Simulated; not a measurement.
# Valence photoemission of Pb₂Bi₂Te₂S₃: which shell makes which peak

Pb₂Bi₂Te₂S₃ in the trigonal space group P3̄m1, a = 4.258 Å and c = 16.943 Å. Computed with r²SCAN (a plane-wave cutoff of 500 eV and 6 × 6 × 2 k-points); the density of states was taken on 12 × 12 × 4 k-points. Each shell's density of states is weighted with its atomic cross section and its angular factor (unpolarised light, analyser at 60°) and broadened (Gaussian of 0.45 eV, Lorentzian of 0.05 eV).

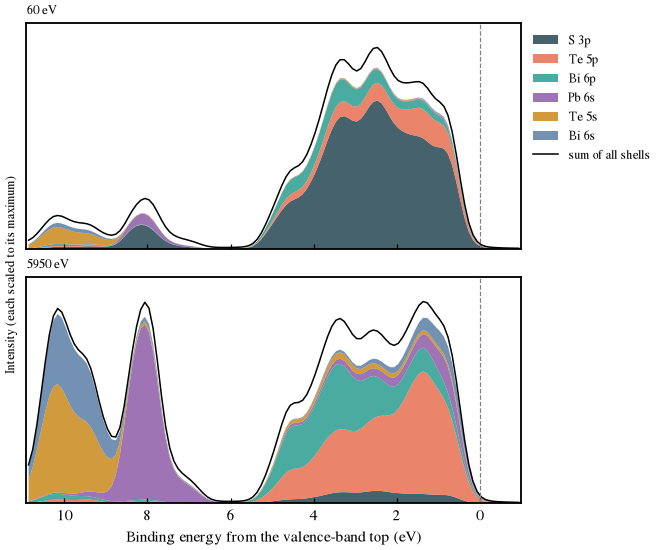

At 60 eV the plotted intensity is mostly S 3p (64 %). At 5950 eV the plotted intensity is a mix of Te 5p (27 %), Pb 6s (18 %) and Bi 6p (15 %). The share of Te 5p grows the most on going to the higher photon energy. Between 60 and 5950 eV the cross section per electron falls by a factor of 73000 for S 3p and of 1600 for Te 5p. Other strong lines lie outside the plot: Te 5s at 11.7 eV (with 5950 eV photons), S 3s at 12.8 eV, Pb 5d at 17.5 eV and Bi 5d at 23.9 eV. Measured levels of such inner shells lie deeper. Spin–orbit coupling, left out here, splits the Pb 5d and Bi 5d lines.

Kohn–Sham levels stand in for ionisation energies here, which is an approximation. Spin–orbit coupling is left out. It splits the 6p states of Bi and Pb by over 1 eV, so the real states there look different.

Cost of the run (SCF, bands and DOS, r2SCAN, Bi2Te2Pb2S3, 9 atoms, k-mesh 6×6×2, cutoff 500 eV, dense mesh 12×12×4): 96 s of wall time on 4 threads of Arm Neoverse V1, shared host.
